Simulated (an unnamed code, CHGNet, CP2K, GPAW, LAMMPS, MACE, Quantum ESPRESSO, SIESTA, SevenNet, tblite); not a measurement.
**Quantum ESPRESSO runs on liquid Al2O3 at 2500 K (95 atoms)**

Aim: run liquid Al2O3 at 2500 K (95 atoms) in Quantum ESPRESSO and see how near its forces come to a plane-wave reference.

Program: Quantum ESPRESSO 7.5. Level of theory: the method is named at each step. Results are calculated unless marked as measured.

### Step 1. Set-up

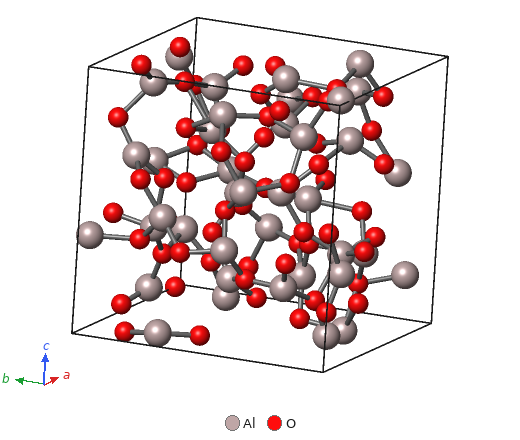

The starting structure, seen from a free direction (aluminium light grey, oxygen red). Bonds to atoms that aren't drawn are left out. Some periodic images of atoms are drawn too.

The cell holds 95 atoms: 38 Al and 57 O. Cell: a = 10.461 Å, b = 10.461 Å, c = 10.461 Å, α = 90.0°, β = 90.0°, γ = 90.0°. 95 atoms (38 Al, 57 O) placed at random at 2.81 g/cm³, melted at 4500 K for 20 ps at fixed volume with the Morse and Coulomb pair potential with partial charges (Pedone, Malavasi, Menziani, Cormack and Segre, J. Phys. Chem. B 110, 11780 (2006)). Snapshot at the end of a hold of 20 ps at 2500 K and fixed volume.

The yardstick, on the same geometry:

| Property | Result |
| --- | --- |
| method | Kohn-Sham DFT, PBE, PAW, plane waves (unnamed code); cutoff 420 eV, Γ point, fermi-dirac smearing of 0.05 eV; PAW set soft_2 |
| r.m.s. force component | 2.712 eV/Å |
| longest force | 13.66 eV/Å |
| pressure | 4.095 GPa |
| gap (highest filled to lowest empty level) | 1.409 eV |
| SCF cycles | 10 |
| time | 14 s on 4 threads of Arm Neoverse V2, shared host |
| CPU time | 51 s |

### Step 2. PBE, sssp-1.3.0-efficiency, 60/480 Ry

Method: Kohn-Sham DFT, PBE, SSSP efficiency 1.3.0 pseudopotentials, plane waves.

File pw.in:

```
&control
  calculation = 'scf'
  pseudo_dir = './pseudo'
  outdir = './tmp'
  disk_io = 'none'
  tprnfor = .true.
  tstress = .true.
/
&system
  ibrav = 0
  nat = 95
  ntyp = 2
  ecutwfc = 60
  ecutrho = 480
  nosym = .true.
  occupations = 'smearing'
  smearing = 'fd'
  degauss = 0.003675
/
&electrons
  conv_thr = 4.8e-07
  electron_maxstep = 100
  mixing_beta = 0.4
  mixing_mode = 'plain'
  diagonalization = 'david'
/
ATOMIC_SPECIES
Al 26.982 Al.upf
O 15.999 O.upf
CELL_PARAMETERS angstrom
10.46110 0.00000 0.00000
0.00000 10.46110 0.00000
0.00000 0.00000 10.46110
ATOMIC_POSITIONS crystal
Al 0.31092 0.51954 0.21712
Al 0.72508 0.71464 0.51916
Al 0.26028 0.24210 0.79901
Al 0.88878 0.06937 0.19112
Al 0.90041 0.62339 0.28648
Al 0.68242 0.21330 0.99994
Al 0.70029 0.39764 0.17473
Al 0.88722 0.30090 0.84609
Al 0.67418 0.86242 0.28690
Al 0.66824 0.48780 0.73504
Al 0.82751 0.98856 0.88671
Al 0.10574 0.71448 0.45568
Al 0.06069 0.38405 0.60796
Al 0.71132 0.16131 0.29101
Al 0.48339 0.41899 0.94898
Al 0.10918 0.99850 0.34860
Al 0.96809 0.15614 0.54675
Al 0.21492 0.87924 0.64562
Al 0.16972 0.24799 0.24853
Al 0.52350 0.92503 0.08701
Al 0.19263 0.53841 0.85032
Al 0.38214 0.15450 0.04421
Al 0.27903 0.85572 0.91037
Al 0.40429 0.66326 0.73649
Al 0.35397 0.35611 0.55683
Al 0.10780 0.04185 0.99357
Al 0.07742 0.69380 0.03171
Al 0.63458 0.98000 0.53319
Al 0.80349 0.73535 0.02785
Al 0.59718 0.74641 0.85087
Al 0.06507 0.44710 0.37906
Al 0.92781 0.87977 0.61762
Al 0.59628 0.19822 0.72938
Al 0.91061 0.57390 0.77123
Al 0.74312 0.41029 0.45198
Al 0.49851 0.58581 0.49429
Al 0.34268 0.84513 0.35635
Al 0.42871 0.13587 0.34358
O 0.32855 0.00307 0.39111
O 0.18888 0.25679 0.63664
O 0.42985 0.24662 0.66374
O 0.64649 0.35113 0.68770
O 0.39600 0.97644 0.04057
O 0.31435 0.18043 0.18480
O 0.16529 0.82429 0.34898
O 0.08012 0.20734 0.36156
O 0.65031 0.91427 0.96641
O 0.63625 0.07520 0.65201
O 0.80979 0.44518 0.81825
O 0.60142 0.07753 0.38552
O 0.59301 0.83146 0.48154
O 0.49262 0.21991 0.93808
O 0.82101 0.63108 0.63804
O 0.03693 0.60830 0.35360
O 0.93132 0.96270 0.76538
O 0.18174 0.40529 0.25607
[... 35 atom lines left out ...]
O 0.31705 0.80579 0.55228
O 0.04404 0.47431 0.74946
O 0.25267 0.15125 0.94798
O 0.92510 0.98806 0.00654
K_POINTS gamma
```

On the command line:

```
$ OMP_NUM_THREADS=1 mpirun -np 4 pw.x -in pw.in > output.txt
```

Output:

```text
Program PWSCF
     gamma-point specific algorithms are used
     one sub-group per band group will be used
     scalapack distributed-memory algorithm (size of sub-group:  2*  2 procs)
     Parallelization info
     sticks:   dense  smooth     PW     G-vecs:    dense   smooth      PW
     Min        3728    1859    467               342940   121171   15138
     Max        3729    1862    472               342944   121174   15140
     Sum       14913    7441   1877              1371769   484689   60557
     bravais-lattice index     =            0
     lattice parameter (alat)  =      19.7686  a.u.
     unit-cell volume          =    7725.5367 (a.u.)^3
     number of atoms/cell      =           95
     number of atomic types    =            2
     number of electrons       =       456.00
     number of Kohn-Sham states=          274
     kinetic-energy cutoff     =      60.0000  Ry
     charge density cutoff     =     480.0000  Ry
     scf convergence threshold =      4.8E-07
     mixing beta               =       0.4000
     number of iterations used =            8  plain     mixing
     Exchange-correlation= SLA  PW   PBX  PBC
                           (   1   4   3   4   0   0   0)
     crystal axes: (cart. coord. in units of alat)
               a(1) = (   1.000000   0.000000   0.000000 )
               a(2) = (   0.000000   1.000000   0.000000 )
               a(3) = (   0.000000   0.000000   1.000000 )
     reciprocal axes: (cart. coord. in units 2 pi/alat)
               b(1) = (  1.000000  0.000000  0.000000 )
               b(2) = (  0.000000  1.000000  0.000000 )
               b(3) = (  0.000000  0.000000  1.000000 )
     PseudoPot. # 1 for Al:
     Pseudo is Projector augmented-wave + core cor, Zval =  3.0
     PseudoPot. # 2 for O :
     Pseudo is Projector augmented-wave + core cor, Zval =  6.0
     atomic species   valence    mass     pseudopotential
     Al                3.00    26.98200     Al( 1.00)
     O                 6.00    15.99900     O ( 1.00)
     No symmetry found
   Cartesian axes
     number of k points=     1  Fermi-Dirac smearing, width (Ry)=  0.0037
                       cart. coord. in units 2pi/alat
        k(    1) = (   0.0000000   0.0000000   0.0000000), wk =   2.0000000
     Dense  grid:   685885 G-vectors     FFT dimensions: ( 144, 144, 144)
     Smooth grid:   242345 G-vectors     FFT dimensions: ( 100, 100, 100)
     Initial potential from superposition of free atoms
     starting charge     455.9129, renormalised to     456.0000
     Starting wfcs are  380 randomized atomic wfcs
     Self-consistent Calculation
     iteration #  1     ecut=    60.00 Ry     beta= 0.40
     total energy              =   -3876.55226709 Ry
     estimated scf accuracy    <      29.34605840 Ry
     iteration #  2     ecut=    60.00 Ry     beta= 0.40
     total energy              =   -3883.65047878 Ry
     estimated scf accuracy    <       1.43087021 Ry
     iteration #  3     ecut=    60.00 Ry     beta= 0.40
     total energy              =   -3883.71978938 Ry
     estimated scf accuracy    <       0.48372040 Ry
     iteration #  4     ecut=    60.00 Ry     beta= 0.40
     total energy              =   -3883.76174012 Ry
     estimated scf accuracy    <       0.13406477 Ry
     iteration #  5     ecut=    60.00 Ry     beta= 0.40
     total energy              =   -3883.77561973 Ry
     estimated scf accuracy    <       0.05160511 Ry
     iteration #  6     ecut=    60.00 Ry     beta= 0.40
     total energy              =   -3883.77504508 Ry
     estimated scf accuracy    <       0.00911758 Ry
     iteration #  7     ecut=    60.00 Ry     beta= 0.40
     c_bands:  1 eigenvalues not converged
     total energy              =   -3883.77794747 Ry
     estimated scf accuracy    <       0.00088249 Ry
     iteration #  8     ecut=    60.00 Ry     beta= 0.40
     total energy              =   -3883.77800128 Ry
     estimated scf accuracy    <       0.00017219 Ry
     iteration #  9     ecut=    60.00 Ry     beta= 0.40
     total energy              =   -3883.77804688 Ry
     estimated scf accuracy    <       0.00000983 Ry
     iteration # 10     ecut=    60.00 Ry     beta= 0.40
     total energy              =   -3883.77804956 Ry
     estimated scf accuracy    <       0.00000199 Ry
     iteration # 11     ecut=    60.00 Ry     beta= 0.40
     total energy              =   -3883.77804979 Ry
     estimated scf accuracy    <       0.00000054 Ry
     iteration # 12     ecut=    60.00 Ry     beta= 0.40
     End of self-consistent calculation
          k = 0.0000 0.0000 0.0000 ( 30279 PWs)   bands (ev):
   -15.6009 -15.1875 -15.1199 -14.9596 -14.7416 -14.5854 -14.4372 -14.4087
   -14.3073 -14.2719 -14.1070 -14.0839 -14.0267 -13.9739 -13.9079 -13.7870
   -13.6931 -13.6233 -13.5942 -13.3878 -13.2847 -13.2565 -13.2187 -13.1607
   -13.0932 -13.0584 -12.9865 -12.9610 -12.9167 -12.8704 -12.8190 -12.7762
   -12.7205 -12.7007 -12.6873 -12.6399 -12.5534 -12.4630 -12.4441 -12.3510
   -12.3088 -12.2909 -12.1602 -12.0275 -11.9643 -11.9193 -11.8450 -11.8089
   -11.7754 -11.6615 -11.5993 -11.4414 -11.3537 -11.2368 -11.0630 -11.0480
   -10.2746  -2.8759  -2.8321  -2.5887  -2.5094  -2.4034  -2.2728  -2.2193
    -2.1027  -1.9946  -1.8859  -1.8524  -1.7858  -1.7086  -1.6858  -1.6236
    -1.5817  -1.5393  -1.4891  -1.2403  -1.2028  -1.1904  -1.1670  -1.0658
    -1.0343  -1.0061  -0.9401  -0.8786  -0.8141  -0.8049  -0.7378  -0.7179
    -0.6717  -0.6652  -0.5939  -0.5477  -0.5347  -0.3637  -0.3534  -0.3198
[...]
8.3900   8.6078   8.7850   8.9612   9.1032   9.2138   9.2952   9.3570
     9.4708   9.5983   9.7020   9.7769   9.8432   9.9055  10.1186  10.2088
    10.2834  10.2926  10.4049  10.4160  10.4800  10.5695  10.8001  10.8545
    10.8715  10.9612  11.0066  11.0344  11.1343  11.2256  11.2567  11.3819
    11.4263  11.4737  11.5243  11.6619  11.7514  11.8301  11.8695  11.9760
    12.0477  12.1005
     the Fermi energy is     5.6702 ev
!    total energy              =   -3883.77804993 Ry
     total all-electron energy =    -27041.476617 Ry
     estimated scf accuracy    <       0.00000003 Ry
     smearing contrib. (-TS)   =      -0.00000019 Ry
     internal energy E=F+TS    =   -3883.77804975 Ry
     The total energy is F=E-TS. E is the sum of the following terms:
     one-electron contribution =    -887.98093512 Ry
     hartree contribution      =     724.76925147 Ry
     xc contribution           =    -531.30501686 Ry
     ewald contribution        =   -1329.78669509 Ry
     one-center paw contrib.   =   -1859.47465414 Ry
     convergence has been achieved in  12 iterations
     Forces acting on atoms (cartesian axes, Ry/au):
     atom    1 type  1   force =     0.05420264   -0.01334143    0.00539512
     atom    2 type  1   force =     0.03149060    0.00303419    0.06641152
     atom    3 type  1   force =     0.03552137    0.00777964   -0.06779391
     atom    4 type  1   force =     0.20134082    0.00475435   -0.21769080
     atom    5 type  1   force =    -0.06642932   -0.09372847   -0.33380488
     atom    6 type  1   force =    -0.12880842   -0.08722052    0.14227905
     atom    7 type  1   force =     0.13412733    0.09525139   -0.01743596
     atom    8 type  1   force =     0.08536434   -0.08065007   -0.01850682
     atom    9 type  1   force =    -0.09417778    0.00309828    0.13139949
     atom   10 type  1   force =     0.00876070    0.31092537    0.12636900
     atom   11 type  1   force =    -0.13631596    0.00549428   -0.08177135
     atom   12 type  1   force =     0.08278432   -0.05266808    0.03554574
[...]
atom   91 type  2   force =    -0.04723149   -0.11384708   -0.08606037
     atom   92 type  2   force =     0.10186266   -0.06518413   -0.09685446
     atom   93 type  2   force =     0.10436422    0.00831048    0.03198163
     atom   94 type  2   force =    -0.14628208   -0.01161382   -0.07726648
     atom   95 type  2   force =     0.10049608    0.03309589    0.21061006
     Total force =     1.842461     Total SCF correction =     0.000329
     Computing stress (Cartesian axis) and pressure
          total   stress  (Ry/bohr**3)                   (kbar)     P=       47.65
   0.00024264   0.00007781   0.00008941           35.69       11.45       13.15
   0.00007781   0.00023491   0.00025118           11.45       34.56       36.95
   0.00008941   0.00025118   0.00049417           13.15       36.95       72.69
     Message from routine punch:
     Nothing written, as per user request (disk_io='none')
```

Banners, paths, timers and routine set-up lines are dropped from the logs unmarked, and long logs keep their key lines alone; longer cuts are marked.

Numbers from this run, and their distance from the reference:

| Property | Result |
| --- | --- |
| r.m.s. force component | 2.806 eV/Å |
| r.m.s. difference of force components | 107 meV/Å |
| longest difference of force vectors | 572.4 meV/Å |
| force difference over r.m.s. force | 3.946 % |
| slope of forces against the reference's | 1.034 |
| correlation of force components | 0.9998 |
| gap (highest filled to lowest empty level) | 1.41 eV |
| gap difference | 0.0015 eV |
| pressure | 4.765 GPa |
| pressure difference | 0.6699 GPa |

Length of the force difference by element (eV/Å):

| element | atoms | mean | most |
| --- | --- | --- | --- |
| Al | 38 | 0.16 | 0.52 |
| O | 57 | 0.14 | 0.57 |

Levels nearest the highest filled one (eV from it): -0.86, -0.78, -0.73, -0.61, -0.55, -0.42, -0.39, -0.35, -0.19, -0.14, -0.10, 0.00, 1.41, 2.67, 2.88, 3.36, 3.43, 3.65, 3.82, 4.00, 4.14, 4.25, 4.34, 4.40.

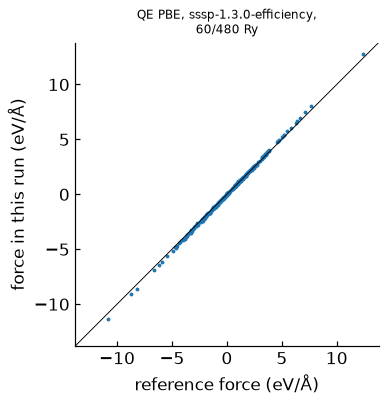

Force components against those of the reference; the line marks equality.

A closer look about Al29, which bears the longest force: 11 atoms, nearest first, numbered in the order of the input, with positions taken from that point.

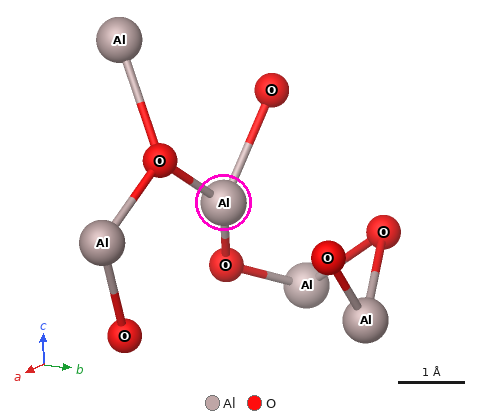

The atoms of the table, within 3.1 Å (arrows a, b, c point along x, y, z); some may hide others; the central atom is ringed.

| atom | x | y | z | distance (Å) | bonds | Fx | Fy | Fz (eV/Å) |
| --- | --- | --- | --- | --- | --- | --- | --- | --- |
| Al29 | 0.00 | 0.00 | 0.00 | 0.00 | 3 | 3.69 | 4.88 | 12.79 |
| O79 | -0.68 | -0.40 | -1.21 | 1.44 | 2 | -5.13 | -4.86 | -11.35 |
| O60 | 1.35 | -0.29 | 0.98 | 1.69 | 3 | 2.44 | -1.51 | 2.02 |
| O81 | -1.07 | 0.26 | 1.55 | 1.90 | 2 | 0.61 | -2.28 | -4.82 |
| O47 | -1.60 | 1.87 | -0.64 | 2.55 | 3 | 1.40 | -0.27 | -1.59 |
| O59 | 1.98 | -0.62 | -1.69 | 2.67 | 2 | 0.80 | 1.00 | 3.07 |
| Al30 | -2.16 | 0.12 | -1.85 | 2.85 | 5 | -0.57 | 2.70 | 5.40 |
| Al27 | 2.87 | -0.43 | 0.04 | 2.90 | 4 | -3.48 | 2.12 | -2.70 |
| O95 | 1.27 | 2.64 | -0.22 | 2.94 | 3 | 2.58 | 0.85 | 5.42 |
| Al11 | 0.25 | 2.65 | -1.48 | 3.04 | 4 | -3.50 | 0.14 | -2.10 |
| Al5 | 1.01 | -1.17 | 2.71 | 3.12 | 4 | -1.71 | -2.41 | -8.58 |

Forces lie 3.9 % from the reference's.

### Step 3. PBE, sssp-1.3.0-efficiency, 35/280 Ry

Method: Kohn-Sham DFT, PBE, SSSP efficiency 1.3.0 pseudopotentials, plane waves.

Edit pw.in of step 2 so:

```diff
@@ -12,4 +12,4 @@
   ntyp = 2
-  ecutwfc = 60
-  ecutrho = 480
+  ecutwfc = 35
+  ecutrho = 280
   nosym = .true.
```

On the command line:

```
$ OMP_NUM_THREADS=1 mpirun -np 2 pw.x -in pw.in > output.txt
```

Output:

```text
[banner, memory and clock lines left out]
Program PWSCF
     gamma-point specific algorithms are used
[... lines left out ...]
     total energy              =   -3882.77495798 Ry
[... lines left out ...]
     total energy              =   -3882.86887688 Ry
[... lines left out ...]
     total energy              =   -3882.91588452 Ry
[... lines left out ...]
     total energy              =   -3882.91588492 Ry
[... lines left out ...]
     the Fermi energy is     5.6656 ev
!    total energy              =   -3882.91588504 Ry
[... lines left out ...]
     The total energy is F=E-TS. E is the sum of the following terms:
[... lines left out ...]
     convergence has been achieved in  12 iterations
     Forces acting on atoms (cartesian axes, Ry/au):
     atom    1 type  1   force =     0.05431037   -0.01312162    0.00547908
     atom    2 type  1   force =     0.03153362    0.00283772    0.06620998
     atom    3 type  1   force =     0.03545583    0.00768991   -0.06779839
[...]
atom   94 type  2   force =    -0.14626245   -0.01215792   -0.07691523
     atom   95 type  2   force =     0.10116692    0.03282859    0.21107535
     Total force =     1.841942     Total SCF correction =     0.000290
     Computing stress (Cartesian axis) and pressure
          total   stress  (Ry/bohr**3)                   (kbar)     P=      -65.62
  -0.00052635   0.00007415   0.00008717          -77.43       10.91       12.82
   0.00007415  -0.00053478   0.00025185           10.91      -78.67       37.05
   0.00008717   0.00025185  -0.00027712           12.82       37.05      -40.77
     Message from routine punch:
     Nothing written, as per user request (disk_io='none')
```

Numbers from this run, and their distance from the reference:

```
r.m.s. force component                           : 2.805 eV/Å
r.m.s. difference of force components            : 106.9 meV/Å
longest difference of force vectors              : 595.1 meV/Å
force difference over r.m.s. force               : 3.942 %
slope of forces against the reference's          : 1.034
correlation of force components                  : 0.9998
gap (highest filled to lowest empty level) : 1.402 eV
gap difference                                   : -0.0071 eV
pressure                                         : -6.562 GPa
pressure difference                              : -10.66 GPa
energy less the same-level run's                 : 123.5 meV/atom
r.m.s. force difference from the same-level run  : 10.03 meV/Å
```

This is a coarse setting, run to see what it loses.

Against the first run (3.9 %), the force difference from the reference is 3.9 %: the change moves forces by 10 meV/Å r.m.s., so most of the difference comes from elsewhere.

### Step 4. Side by side

Differences are against the plane-wave reference, forces as r.m.s. over components; share is that over the reference's r.m.s. force, slope the least-squares factor from reference forces to these. Total energies of different programs have different zeros and aren't compared.

| run | Δ force, r.m.s. (meV/Å) | share (%) | slope | Δ pressure (GPa) | Δ gap (eV) | cores | CPU time | memory (GiB) |
| --- | --- | --- | --- | --- | --- | --- | --- | --- |
| reference | - | - | - | - | - | 4 | 51 s | 1.3 |
| QE PBE, sssp-1.3.0-efficiency, 60/480 Ry | 107 | 3.95 | 1.034 | 0.670 | 0.0015 | 4 | - | - |
| QE PBE, sssp-1.3.0-efficiency, 35/280 Ry (coarse) | 107 | 3.94 | 1.034 | -10.7 | -0.0071 | 2 | - | - |

Rows marked coarse were listed beforehand as settings not expected to be converged; some can still land near the reference.

CPU time is summed over cores on a shared host, where runs went side by side, so it is rough.

Within one program, basis, potentials and functional, energies share a zero. Each run against its twin at the usual cutoff or grid and solver:

| run | twin | Δ energy (meV/atom) | Δ force, r.m.s. (meV/Å) |
| --- | --- | --- | --- |
| QE PBE, sssp-1.3.0-efficiency, 35/280 Ry | sssp-1.3.0-efficiency, 60/480 Ry | 123 | 10.0 |

### Step 5. Results

| Quantity | Value |
| --- | --- |
| nearest in forces | a tie at 3.9 % of 2 runs: QE PBE, sssp-1.3.0-efficiency, 60/480 Ry; QE PBE, sssp-1.3.0-efficiency, 35/280 Ry (coarse) |

**Reading.** PBE on plane waves or a grid with other potentials, cutoffs or grids, coarse settings apart, differs from the reference by 3.9 % (QE PBE, sssp-1.3.0-efficiency, 60/480 Ry) of the r.m.s. force; this holds the reference's own error, so differences of a few per cent don't tell which side is nearer the exact PBE result (QE's 60 Ry are 816 eV, against the reference's 420 eV). Runs with settings chosen to be coarse differ by 3.9 % (QE PBE, sssp-1.3.0-efficiency, 35/280 Ry), their programs' other errors included. PBE gaps agree with the reference's 1.41 eV within 0.008 eV. In pressure, QE PBE, sssp-1.3.0-efficiency, 35/280 Ry misses by -10.7 GPa, at the same functional; a cutoff this low leaves a large Pulay stress. The frame stands for 2500 K, but pressures are static and levels are smeared at 580 K. The network of bonds at the start is that of the classical potential that made the cell, and needn't be the one that DFT or experiment would give. The reference's stress is far from hydrostatic: its diagonal is 3.0, 2.9, 6.4 GPa, compression counted positive. The electronic-structure runs sample only Γ, in a cell whose shortest periodic width is 10 Å.

[Also dropped from logs without a mark: logging warnings of Python, and SIESTA's first energy breakdown and zero terms.]

[Logs are printed without paths, hosts, clocks, repeated set-up lines and the standing remarks that a program may print on its own settings, such as how far it seeks lower states.]

[Hosts, paths, dates, database ids (printed as entryN), source tags and the programs' standing remarks are cut or masked in the printed files.]
